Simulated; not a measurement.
# Co_Mg (+1) in a 72-atom cell of MgF2 (P4_2/mnm), part 2 of 2

Aim: the structure, spin and electronic states of Co_Mg in MgF2 (P4_2/mnm) with charge +1. The model is a cell of 72 host atoms with 1 Mg taken out and 1 Co put in.

Plane-wave PAW DFT, PBEsol; relaxation and single points of a defect supercell at fixed charge in a uniform background.

So far: The structure; Relaxing the atoms, PBEsol.

### Step 3. Levels and charges at this geometry

Level of this step: plane-wave PAW DFT, PBEsol; single point of a charged defect supercell on the structure relaxed with PBEsol; PAW set soft_1.

Defect states can disperse in a cell of this size, so the energy is taken again at a 2×2×2 shifted mesh, on the relaxed structure. This run also reports how far each state near the gap is spread.

The sampling is now a 2×2×2 shifted mesh.

qp1.point/input.yaml reads:

```yaml
crystal:
  checkpoint: "../qp1.relax.run"
  host: checkpoint
total_charge: 1
basis:
  ecutwfc: 420
  xc_grid: 2
hamiltonian:
  xc: pbesol
  pseudopotentials: { kind: paw, paw: { folder: soft_1 }, xc_functional: pbe }
kpoints:
  mp_grid: { grid: [2, 2, 2], shift: [0.5, 0.5, 0.5] }
scf:
  occupations: { method: fermi_dirac, width: 0.01 }
  max_iter: 100
output:
  forces: true
  eigenvalues: true
  charged_corrections:
    epsilon: [2.03, 2.03, 2.06]
    static_epsilon: [5.73, 5.73, 4.84]
    defect_position: [0.5, 0.5, 0.666667]
  eigenstates: { localisation: true }
  populations: true
checkpoint:
  read: "../qp1.relax.run"
  write: "../qp1.point.run"
  compress: false
  write_wavefunctions: false
  write_every: 100000
```

Launch:

```sh
$ dft run input.yaml --threads 4 --pin off --max-ram 15073MiB --backend cpu --events-out ev --progress --plain --runs-dir out
```

Numbers of over 12 decimals in the logs are rounded to 6 here.

What it wrote:

```text
[...]
crystal.checkpoint: the structure is that of <dir>, a `relax` run, at its step 5: its result, under pbesol at a charge of 1 e; 72 atoms read, 0 with a starting moment; crystal.structure_sha256 for this input is
[...]
Crystal: 72 atoms, lattice volume = 791.292 Å³
Basis set: ecut = 420 eV, 15483 PW (Γ), exchange–correlation on 128×128×128 points (8 copies of the dense FFT grid, shifted against one another)
Bands: 363, of which v1, the nominal top of the filled ones, is band 291 counted from 1 (290 counted from 0)
Symmetry: 1 space group operations
[...]
k-points: 4 of 8 (time reversal used)
[...]
Stability of the state it starts from, as read at its close in the unpolarized treatment: not read negative (Ritz values of 1 − χ₀K, real part plus size of imaginary part, from 1.1 to 1.2, by its mixing steps under no symmetry)
[...]
iter 1 solved again at ethr=6.47e-8 eV; its pass at ethr=3.10e-3 eV (dr2=3.76e-4 eV) is discarded
[...]
SCF iter   4: F=-87610.615824 eV  HF=-87610.615824 eV  |F-HF|=2.52e-8  |Δ(HF+E_count)|=   1.16e-7  Δρ=2.75e-6  dr2=2.03e-8  ethr=1.72e-11  ⟨swp⟩=4.0  Hψ=5674  notcnv=0
SCF 1 converged in 4 iterations: F = -87610.615824 eV  dr2 = 2.03e-8
[...]
SCF converged after 4 iterations
Free energy (F): -87610.615824 eV
[...]
Internal energy: -87610.615824 eV  (E = F + TS)
E sigma→0 (E₀):  -87610.615824 eV
Fermi energy:    4.554673 eV
[...]
--- Forces (eV/Å), atoms counted from 1 ---
  atom   1  Mg     0.00173110     0.00147871    -0.00006834
  atom   2  Mg     0.00010177     0.00058458    -0.00114530
  [... 12 atoms left out ...]
  atom  15  F      0.00151963     0.00122292    -0.00081858
  [... 12 atoms left out ...]
  atom  28  F     -0.00035978    -0.00013977    -0.00000808
  [... 5 atoms left out ...]
  atom  34  F     -0.00036624     0.00077722    -0.00014484
  [... 13 atoms left out ...]
  atom  48  F      0.00082121    -0.00100592     0.00050619
  [... 4 atoms left out ...]
  atom  53  F     -0.00009529     0.00008647     0.00006325
  atom  54  F      0.00020232     0.00047088    -0.00087151
  [... 1 atom left out ...]
  atom  56  Mg    -0.00013699    -0.00069138    -0.00319215
  [... 5 atoms left out ...]
  atom  62  Mg    -0.00003059     0.00079738     0.00316646
  [... 5 atoms left out ...]
  atom  68  Co     0.00010818     0.00046498     0.00029523
  [... 2 atoms left out ...]
  atom  71  F     -0.00109376    -0.00121344     0.00039066
  [... 1 atom left out ...]
  max |Σ_I F_I| component: 1.16e-5 eV/Å
[...]
F Makov-Payne    = n/a  (the rows are of the electrons' constant alone; dft place-levels tells what screens the charge)
[...]
--- Band table (eV) ---
[...]
[... further k-points left out ...]
--- Löwdin populations: 72 sites ---
  site symbol       q [e]
     0     Mg      8.3419
     1     Mg      8.3413
  [... 12 atoms left out ...]
    14      F      7.6082
  [... 12 atoms left out ...]
    27      F      7.6055
  [... 5 atoms left out ...]
    33      F      7.6054
  [... 13 atoms left out ...]
    47      F      7.6055
  [... 4 atoms left out ...]
    52      F      7.7753
    53      F      7.6055
  [... 1 atom left out ...]
    55     Mg      8.3405
  [... 5 atoms left out ...]
    61     Mg      8.3405
  [... 5 atoms left out ...]
    67     Co     15.5716
  [... 2 atoms left out ...]
    70      F      7.6082
  [... 1 atom left out ...]
  spilling = 0.004153 (of n_electrons = 582.000000)
```

Run time: 45 s. Hardware: 4 threads of Intel Xeon 6975P-C (Granite Rapids), shared host; peak memory 4.9 GiB; 2.7 min of CPU time.

The column dr2 measures how far the density is from self-consistency, as an energy; F and HF (Harris–Foulkes) agree once it is small.

Under PBEsol at a 2×2×2 shifted mesh the largest force component on this structure is 0.00 eV/Å.

From eigenstates.tsv, first k-point; energies on the run's zero. The participation number counts the atoms that a state is spread over, of 72; bands count from 0.

| spin | band | energy (eV) | occupation | participation | largest share on | share |
| --- | --- | --- | --- | --- | --- | --- |
| both | 285 | 2.034 | 2.00 | 32.5 | F11 | 0.06 |
| both | 286 | 2.038 | 2.00 | 24.5 | F5 | 0.09 |
| both | 287 | 2.225 | 2.00 | 39.9 | F24 | 0.04 |
| both | 288 | 3.618 | 2.00 | 1.4 | Co68 | 0.83 |
| both | 289 | 3.725 | 2.00 | 1.6 | Co68 | 0.79 |
| both | 290 | 3.842 | 2.00 | 1.6 | Co68 | 0.79 |
| both | 291 | 5.268 | 0.00 | 2.0 | Co68 | 0.70 |
| both | 292 | 5.295 | 0.00 | 2.0 | Co68 | 0.70 |
| both | 293 | 9.762 | 0.00 | 70.7 | F22 | 0.02 |
| both | 294 | 10.972 | 0.00 | 54.4 | F3 | 0.03 |
| both | 295 | 11.007 | 0.00 | 56.0 | F21 | 0.03 |

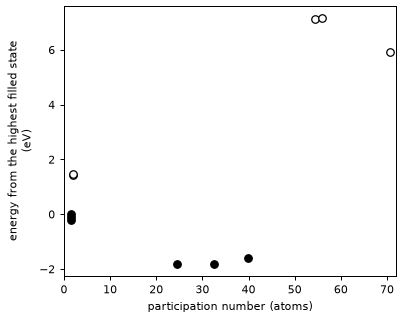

States next to the filling edge at the first k-point: energy against spread. Filled marks are occupied, open marks empty.

Under PBEsol at the first k-point of a 2×2×2 shifted mesh, the highest filled state is spread over 2 of 72 atoms, and the lowest empty one, 1.43 eV above it, is spread over 2 of 72 atoms.

Valence electrons by atom (Löwdin), nearest atoms first, with the excess over far atoms of the same element, which can also hold differences between inequivalent host sites (the log counts sites from 0):

| atom | distance from the centre (Å) | electrons | excess |
| --- | --- | --- | --- |
| Co68 | 0.01 | 15.572 | - |
| F48 | 1.85 | 7.605 | -0.169 |
| F15 | 1.85 | 7.608 | -0.166 |
| F54 | 1.86 | 7.605 | -0.169 |
| F28 | 1.86 | 7.605 | -0.169 |
| F71 | 1.86 | 7.608 | -0.166 |
| F34 | 1.86 | 7.605 | -0.169 |
| Mg62 | 3.08 | 8.341 | -0.001 |

From the caveats of place-levels on the PBEsol run of this state at a 2×2×2 shifted mesh, each cut to its opening words:

- charge +1: its alignment with the host at atomic sites is doubtful: the mean over the far sites moves by +0.0531 eV from their farther parts to their nearer, more than [...]

### Step 4. Results

```yaml
charge: +1
total_moment: none, the run has no spin polarisation
energy_gained_in_the_first_finished_relaxation_of_this_state_as_set_up: 2.04 eV, from the randomly displaced start
largest_displacement_from_the_ideal_sites: 0.15 Å
neighbours_of_co68: F 1.86, F 1.86, F 1.86, F 1.86, F 1.86, F 1.86 Å
correction_by_place_levels_image_charge_and_alignment_pbesol: 0.45 eV
move_of_co68_off_its_site: 0.00 Å
highest_filled_state_at_the_first_k_point: spread over 2 of 72 atoms
lowest_empty_state_at_the_first_k_point: 1.43 eV above it, spread over 2 of 72 atoms
```

At charge +1 the cell relaxes by 2.04 eV from its start (a figure that depends in part on that start) in its first finished relaxation; after the last one (PBEsol) atoms stand up to 0.15 Å from the ideal sites; at the first k-point the highest filled state is spread over 2 of 72 atoms and the lowest empty one lies 1.43 eV above it. place-levels (PBEsol) holds charge +1 at 0 μB (lowest), 4 μB (0.19 eV over the lowest) and 2 μB (0.42 eV over the lowest), and puts (+1/0) at 2.06 eV above the valence top, with a gap of 6.89 eV. The energy fell by 2.035 eV from the randomly displaced start; against the sites as typed, F28 ends farthest off, by 0.15 Å, once the mean shift is taken out. Against a neutral run at the same places, place-levels reads the difference in charge as narrow (1.11 Å where it is widest against the cell, wide from 1.59 Å); the carrier so read can be that of either run. What this leaves open: PBEsol makes the gap too small and tends to spread out bound carriers.

[Logs are printed without paths, hosts, clocks, repeated set-up lines and the standing remarks that a program may print on its own settings, such as how far it seeks lower states.]

[Hosts, paths, dates, database ids (printed as entryN), source tags and the programs' standing remarks are cut or masked in the printed files.]

[A defect's name tells the site on which it was built; relaxed atoms can leave that site.]

[For some hosts the program warned that the k-mesh of the response run may be too coarse for force constants and the static dielectric constant; such warnings are not shown here.]
